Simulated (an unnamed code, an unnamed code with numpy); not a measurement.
# Band extrema and thermoelectric coefficients of C (Diamond), part 2 of 2

How do electrons and holes move in C (Diamond)? Find the band edges, their curvature and the transport coefficients against doping.

unnamed code; DFT PBE, scalar-relativistic, plane waves, PAW.

So far, gap on the ground-state mesh (eV): step 2 (a first look on a coarse mesh) 4.14; step 3 (k-mesh 12×12×12, smearing width 0.02 eV) 4.16.

## 7. Curvature at the band edges

Central differences along 13 directions give the curvature at each extremum. Two step lengths are used, which the caption names.

The input, input.yaml:

```yaml
crystal:
  lattice:
    - [0.0, 1.78337, 1.78337]
    - [1.78337, 0.0, 1.78337]
    - [1.78337, 1.78337, 0.0]
  atoms:
    - { symbol: C, position: [0.5, 0.5, 0.5] }
    - { symbol: C, position: [0.75, 0.75, 0.75] }
kpoints:
  mp_grid: { grid: [12, 12, 12] }
hamiltonian:
  xc: pbe
scf:
  occupations: { method: gaussian, width: 0.01 }
  n_extra_bands: 8
output:
  eigenvalues: true
  eigenstates:
    kpoints:
      - [0.0, 0.362899977, 0.362899977]
      - [0.0, 0.365170635, 0.365170635]
      - [0.002270657, 0.362899977, 0.365170635]
      - [0.002270657, 0.365170635, 0.362899977]
      - [0.001605597, 0.364505574, 0.366111172]
      - [-0.001605597, 0.364505574, 0.362899977]
      - [0.001605597, 0.366111172, 0.364505574]
      - [-0.001605597, 0.362899977, 0.364505574]
      [... 98 more points cut here ...]
checkpoint:
  read: start.run
  write: ck
  compress: false
  write_wavefunctions: false
  write_every: 100000
```

Command:

```bash
dft run input.yaml --threads 8 --pin off --max-ram 16384MiB --backend cpu --events-out ev --progress --plain --runs-dir out
```

Numbers of over 12 decimals in the logs are rounded to 6 here.

The program printed:

```text
[...]
Crystal: 2 atoms, lattice volume = 11.344 Å³
Basis set: ecut = 420 eV, 229 PW (Γ)
Bands: 12, of which v1, the nominal top of the filled ones, is band 4 counted from 1 (3 counted from 0)
Symmetry: 48 space group operations
[...]
k-points: 72 of 1728
[...]
SCF iter   6: F=-501.615582 eV  HF=-501.615582 eV  |F-HF|=5.68e-14  |Δ(HF+E_count)|=  5.68e-14  Δρ=4.89e-10  dr2=5.22e-18  ethr=1.00e-12  ⟨swp⟩=1.0  Hψ=2016  notcnv=0
SCF 1 converged in 6 iterations: F = -501.615582 eV  dr2 = 5.22e-18
[...]
SCF converged after 6 iterations
Free energy (F): -501.615582 eV
[...]
Internal energy: -501.615582 eV  (E = F + TS)
E sigma→0 (E₀):  -501.615582 eV
Fermi energy:    15.396557 eV
[...]
--- Band table (eV; the first three rows and the last of 72) ---
  k-point 0: bands = [-8.1626, 13.3165, 13.3165, 13.3165, 18.9104, 18.9104, 18.9104, 26.5945, ... 4 higher]
  k-point 1: bands = [-7.9703, 12.0887, 12.9927, 12.9927, 19.3331, 19.3331, 19.6249, 26.7612, ... 4 higher]
  k-point 2: bands = [-7.3960, 9.5581, 12.2903, 12.2903, 20.2512, 20.2512, 20.7088, 27.2417, ... 4 higher]
  k-point 71: bands = [1.3396, 1.3396, 4.9892, 4.9892, 23.9396, 23.9396, 25.6201, 25.6201, ... 4 higher]
```

Elapsed: 0.3 s, on 8 threads of Arm Neoverse V2, shared host; peak memory 0.24 GiB.

This step gave:

* gap: 4.136 eV
* least direct gap at the extrema: 5.594 eV

Principal masses from central differences at 0.008 and 0.03 1/Å; none where several bands meet, where no mass tensor could be fitted or where the gap at the point is too small for a parabola. Band extrema:

| band | point | k1 | k2 | k3 | valleys in the zone | degeneracy | E - E_VBM (eV) | direct gap there (eV) | m1 (m_e) | m2 (m_e) | m3 (m_e) | DOS mass of one valley (m_e) | conductivity mass (m_e) | non-parabolicity (1/eV) |
| --- | --- | --- | --- | --- | --- | --- | --- | --- | --- | --- | --- | --- | --- | --- |
| conduction | Γ-X 0.73 | 0 | 0.3629 | 0.3629 | 6 | 1 | 4.136 | 9.769 | 0.289 | 0.289 | 1.64 | 0.516 | 0.399 | - |
| valence | Γ | 0 | 0 | 0 | 1 | 3 | 0 | 5.594 | - | - | - | - | - | - |

Cartesian directions of the cell. Directional masses, by row:

| band | point | branch from the edge | offset from the edge (eV) | m along 100 (m_e) | m along 010 (m_e) | m along 001 (m_e) | m along 110 (m_e) | m along 101 (m_e) | m along 011 (m_e) | m along 111 (m_e) |
| --- | --- | --- | --- | --- | --- | --- | --- | --- | --- | --- |
| conduction | Γ-X 0.73 | 1 | 0 | 1.64 | 0.289 | 0.289 | 0.492 | 0.492 | 0.289 | 0.399 |
| valence | Γ | 1 | 0 | 0.514 | 0.514 | 0.514 | 2.1 | 2.1 | 2.1 | 0.691 |
| valence | Γ | 2 | 0 | 0.295 | 0.295 | 0.295 | 0.295 | 0.295 | 0.295 | 0.691 |
| valence | Γ | 3 | 0 | 0.295 | 0.295 | 0.295 | 0.206 | 0.206 | 0.206 | 0.171 |

Band alignment, in eV, zero at the valence-band maximum:

|  | energy (eV) |
| --- | --- |
| conduction Γ-X 0.73 | 4.14 |
| valence Γ | 0.00 |
| valence Γ | 0.00 |
| valence Γ | 0.00 |

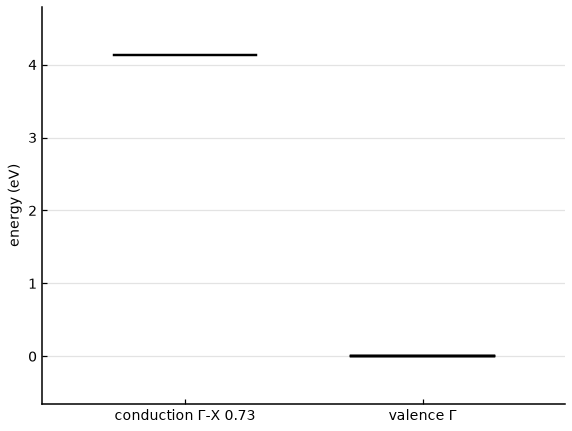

Band alignment.

The refined gap is 4.136 eV, 24 meV under the value on the ground-state mesh, which misses an extremum. The valence top is threefold here, which spin–orbit coupling would split.

## 8. Boltzmann transport at constant relaxation time

Boltzmann transport with one relaxation time: doping only moves the chemical potential, and τ drops out of the Seebeck and Hall coefficients.

This step: DFT PBE, scalar-relativistic, plane waves, PAW (unnamed code with numpy post-processing).

Numbers from this step:

| Quantity | Value |
| --- | --- |
| hole density-of-states mass at 300 K | 1.02 m_e, all valleys |
| electron density-of-states mass at 300 K | 1.63 m_e, all valleys; rough where light |
| gap used | 4.136 eV |

Rigid bands, constant relaxation time; rows that the mesh does not resolve are left out; x, y and z agree. Transport, by row, the first 40 of 47 rows:

| T (K) | doping (cm^-3, + holes) | mu - E_VBM (eV) | S x (uV/K) | sigma/tau x (1/(Ω m s)) | kappa_e/tau x (W/(m K s)) | S² sigma/tau x (W/(m K² s)) | R_H, B along z (cm³/C) | Lorenz number (1e-8 V²/K²) | conductivity mass (m_e) | minority/majority carriers | mean S with tau ~ 1/DOS (uV/K) |
| --- | --- | --- | --- | --- | --- | --- | --- | --- | --- | --- | --- |
| 300 | -1.00e21 | 4.341 | -53.1 | 6.48e19 | 4.52e14 | 1.83e11 | -0.00534 | 2.33 | 0.435 | 3.10e-75 | -34.3 |
| 300 | -3.00e20 | 4.226 | -105.6 | 2.00e19 | 1.29e14 | 2.23e11 | -0.0179 | 2.15 | 0.423 | 9.00e-73 | -72.7 |
| 300 | -3.00e19 | 4.126 | -270.1 | 2.08e18 | 1.19e13 | 1.52e11 | -0.179 | 1.91 | 0.406 | 4.20e-70 | -225.1 |
| 300 | -1.00e19 | 4.095 | -361.7 | 6.97e17 | 3.92e12 | 9.12e10 | -0.536 | 1.88 | 0.404 | 4.20e-69 | -315.4 |
| 300 | -3.00e18 | 4.062 | -464.4 | 2.09e17 | 1.17e12 | 4.52e10 | -1.79 | 1.87 | 0.404 | 4.90e-68 | -417.5 |
| 300 | -1.00e18 | 4.034 | -558.7 | 6.98e16 | 3.90e11 | 2.18e10 | -5.35 | 1.86 | 0.404 | 4.50e-67 | -511.7 |
| 300 | -1.00e17 | 3.974 | -757 | 6.98e15 | 3.90e10 | 4.00e9 | -53.5 | 1.86 | 0.403 | 4.50e-65 | -709.9 |
| 300 | 1.00e17 | 0.1437 | 712 | 6.42e15 | 4.37e10 | 3.26e9 | 68.2 | 2.27 | 0.439 | 4.50e-65 | 629 |
| 300 | 1.00e18 | 0.0839 | 514.1 | 6.42e16 | 4.37e11 | 1.70e10 | 6.82 | 2.27 | 0.439 | 4.40e-67 | 431 |
| 300 | 3.00e18 | 0.0549 | 420.5 | 1.93e17 | 1.31e12 | 3.41e10 | 2.27 | 2.27 | 0.439 | 4.80e-68 | 337 |
| 300 | 1.00e19 | 0.0215 | 320.5 | 6.41e17 | 4.39e12 | 6.59e10 | 0.68 | 2.28 | 0.439 | 4.00e-69 | 236.2 |
| 300 | 3.00e19 | -0.0128 | 236.2 | 1.91e18 | 1.31e13 | 1.07e11 | 0.226 | 2.29 | 0.443 | 3.50e-70 | 151.2 |
| 300 | 1.00e20 | -0.0596 | 160.2 | 6.16e18 | 4.08e13 | 1.58e11 | 0.0671 | 2.21 | 0.458 | 1.70e-71 | 90.1 |
| 300 | 3.00e20 | -0.1207 | 97.6 | 1.80e19 | 1.12e14 | 1.71e11 | 0.0212 | 2.09 | 0.47 | 5.40e-73 | 75.8 |
| 300 | 1.00e21 | -0.2605 | 40.6 | 5.85e19 | 4.13e14 | 9.67e10 | 0.00548 | 2.35 | 0.482 | 7.30e-76 | 27 |
| 600 | -1.00e21 | 4.331 | -99.5 | 6.44e19 | 8.30e14 | 6.38e11 | -0.00532 | 2.15 | 0.438 | 3.90e-38 | -68.4 |
| 600 | -3.00e20 | 4.201 | -176.8 | 1.97e19 | 2.36e14 | 6.16e11 | -0.0178 | 2 | 0.429 | 1.60e-36 | -134.7 |
| 600 | -1.00e20 | 4.124 | -261.5 | 6.65e18 | 7.67e13 | 4.55e11 | -0.0536 | 1.92 | 0.424 | 2.10e-35 | -214.6 |
| 600 | -3.00e19 | 4.054 | -361.4 | 2.01e18 | 2.27e13 | 2.62e11 | -0.179 | 1.89 | 0.421 | 2.70e-34 | -312.6 |
| 600 | -1.00e19 | 3.995 | -455 | 6.70e17 | 7.56e12 | 1.39e11 | -0.536 | 1.88 | 0.421 | 2.60e-33 | -405.6 |
| 600 | -3.00e18 | 3.932 | -558.3 | 2.01e17 | 2.26e12 | 6.27e10 | -1.79 | 1.88 | 0.42 | 2.90e-32 | -508.7 |
| 600 | -1.00e18 | 3.875 | -652.9 | 6.71e16 | 7.54e11 | 2.86e10 | -5.36 | 1.87 | 0.42 | 2.60e-31 | -603.2 |
| 600 | -1.00e17 | 3.756 | -851.2 | 6.71e15 | 7.54e10 | 4.86e9 | -53.6 | 1.87 | 0.42 | 2.60e-29 | -801.6 |
| 600 | 1.00e17 | 0.3531 | 825.3 | 6.11e15 | 6.97e10 | 4.16e9 | 64.2 | 1.9 | 0.461 | 2.60e-29 | 752.2 |
| 600 | 1.00e18 | 0.2339 | 627 | 6.11e16 | 6.97e11 | 2.40e10 | 6.42 | 1.9 | 0.461 | 2.60e-31 | 554 |
| 600 | 3.00e18 | 0.1768 | 532.6 | 1.83e17 | 2.09e12 | 5.20e10 | 2.14 | 1.9 | 0.461 | 2.90e-32 | 460 |
| 600 | 1.00e19 | 0.1134 | 429.7 | 6.10e17 | 6.95e12 | 1.13e11 | 0.641 | 1.9 | 0.462 | 2.60e-33 | 358.2 |
| 600 | 3.00e19 | 0.0536 | 337.3 | 1.83e18 | 2.07e13 | 2.08e11 | 0.213 | 1.89 | 0.463 | 2.70e-34 | 269.2 |
| 600 | 1.00e20 | -0.0187 | 239.9 | 6.03e18 | 6.80e13 | 3.47e11 | 0.0629 | 1.88 | 0.467 | 2.00e-35 | 183.4 |
| 600 | 3.00e20 | -0.1018 | 156.6 | 1.79e19 | 2.04e14 | 4.38e11 | 0.0202 | 1.9 | 0.473 | 1.30e-36 | 121.9 |
| 600 | 1.00e21 | -0.2536 | 77.9 | 5.79e19 | 7.48e14 | 3.51e11 | 0.00551 | 2.15 | 0.487 | 2.10e-38 | 54.5 |
| 900 | -1.00e21 | 4.312 | -136.7 | 6.37e19 | 1.16e15 | 1.19e12 | -0.00528 | 2.03 | 0.443 | 1.40e-25 | -98.1 |
| 900 | -3.00e20 | 4.162 | -224.5 | 1.94e19 | 3.36e14 | 9.80e11 | -0.0177 | 1.92 | 0.435 | 3.10e-24 | -178.7 |
| 900 | -1.00e20 | 4.06 | -313.7 | 6.53e18 | 1.10e14 | 6.43e11 | -0.0533 | 1.88 | 0.432 | 3.50e-23 | -265 |
| 900 | -3.00e19 | 3.961 | -415.4 | 1.96e18 | 3.29e13 | 3.39e11 | -0.178 | 1.86 | 0.43 | 4.20e-22 | -365.6 |
| 900 | -1.00e19 | 3.874 | -509.5 | 6.55e17 | 1.10e13 | 1.70e11 | -0.534 | 1.86 | 0.43 | 3.80e-21 | -459.3 |
| 900 | -3.00e18 | 3.78 | -613 | 1.97e17 | 3.28e12 | 7.39e10 | -1.78 | 1.85 | 0.43 | 4.30e-20 | -562.7 |
| 900 | -1.00e18 | 3.695 | -707.6 | 6.56e16 | 1.09e12 | 3.28e10 | -5.34 | 1.85 | 0.43 | 3.90e-19 | -657.3 |
| 900 | -1.00e17 | 3.516 | -906 | 6.56e15 | 1.09e11 | 5.38e9 | -53.4 | 1.85 | 0.43 | 3.90e-17 | -855.7 |
| 900 | 1.00e17 | 0.5852 | 878.4 | 5.96e15 | 9.49e10 | 4.60e9 | 61 | 1.77 | 0.473 | 3.90e-17 | 821.3 |

Mean of the diagonal. The Seebeck coefficient by p-type doping:

| p-type doping (cm^-3) | 300 K (μV/K) | 600 K (μV/K) | 900 K (μV/K) |
| --- | --- | --- | --- |
| 1.0e17 | 712 | 825 | 878 |
| 1.0e18 | 514 | 627 | 680 |
| 3.0e18 | 420 | 533 | 586 |
| 1.0e19 | 320 | 430 | 482 |
| 3.0e19 | 236 | 337 | 388 |
| 1.0e20 | 160 | 240 | 287 |
| 3.0e20 | 97.6 | 157 | 198 |
| 1.0e21 | 40.6 | 77.9 | 111 |

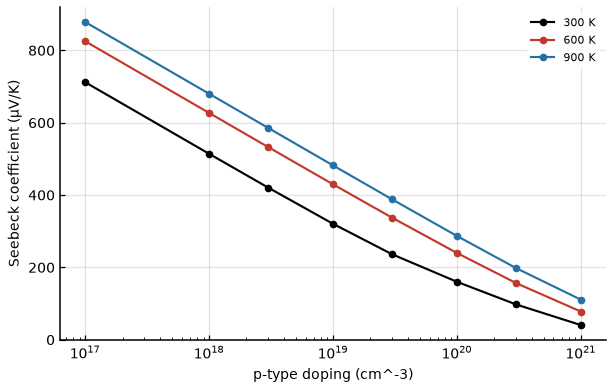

Seebeck coefficient against p-type doping.

Density of states against energy, zero at the valence-band maximum; read off at these points:

| energy (eV) | density of states (states/eV/cell) |
| --- | --- |
| -1.5 | 0.209 |
| -1.0 | 0.160 |
| -0.5 | 0.103 |
| 0.0 | 0.004 |
| 0.5 | 0 |
| 1.0 | 0 |
| 1.5 | 0 |
| 2.0 | 0 |
| 2.5 | 0 |
| 3.0 | 0 |
| 3.5 | 0 |
| 4.0 | 0 |
| 4.5 | 0.116 |
| 5.0 | 0.249 |
| 5.5 | 0.384 |

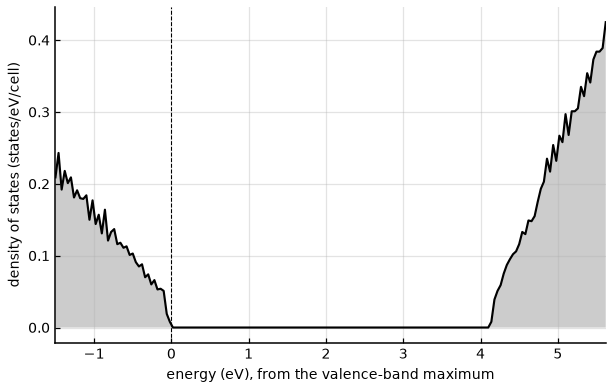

Density of states against energy.

Settings: bands on 24×24×24 points, 2526 star functions (5 a point), sums on 120×120×120; no shift of the gap.

The thermal density-of-states mass of electrons, 1.6 mₑ, agrees with 1.7 mₑ from the curvature and the valley count.

## 9. Summary of results

| Item | Value |
| --- | --- |
| gap | 4.136 eV, indirect |
| valence-band maximum | Γ |
| conduction-band minimum | Γ–X at 0.73 |
| electron masses (mₑ) | 0.289, 0.289, 1.64 |
| electron valleys | 6 |
| hole masses along [100], from the top branch down (mₑ) | 0.514, 0.295, 0.295 |
| hole masses along [111], from the top branch down (mₑ) | 0.691, 0.691, 0.171 |
| Seebeck coefficient at 300 K, n-type 1e19 cm⁻³ (x, y, z) | -362, -362, -362 µV/K |
| Seebeck coefficient at 300 K, p-type 1e19 cm⁻³ (x, y, z) | 320, 320, 320 µV/K |

**Reading.** C (Diamond) has an indirect gap of 4.14 eV at this level, from Γ to Γ–X at 0.73, with conductivity masses of 0.40 mₑ (from the curvature) for electrons and 0.44 mₑ (thermal average) for holes. The conduction valley is strongly anisotropic: its heaviest mass is 5.7 times its lightest. The valence top is 3-fold degenerate, so holes have several branches whose masses depend on direction. Between 1e17 and 1e18 cm⁻³ the Seebeck coefficient of holes falls by 198 µV/K, the (k/e) ln 10 = 198 µV/K a decade of a non-degenerate gas. At 300 K and 1e18 cm⁻³ the holes give a Lorenz number of 2.27e-8 V²/K², against 1.86e-8 for one parabolic band: non-parabolic or further bands raise it, and so does an edge that the interpolation resolves poorly, so the value is rough. Semilocal functionals usually give gaps that are too small, and light masses that are too light along with them. The cell is held at the given size, where this functional leaves a pressure of 1.8 GPa; gaps, masses and elastic constants belong to that cell. Without spin–orbit coupling the valence top is threefold; the coupling would split off one band and change the heavy-hole masses.

[Launcher and loader lines and one remark on files are left out of these logs.]

[Logs are printed without paths, hosts, clocks, repeated set-up lines and the standing remarks that a program may print on its own settings, such as how far it seeks lower states.]

[Hosts, paths, dates, database ids (printed as entryN), source tags and the programs' standing remarks are cut or masked in the printed files.]
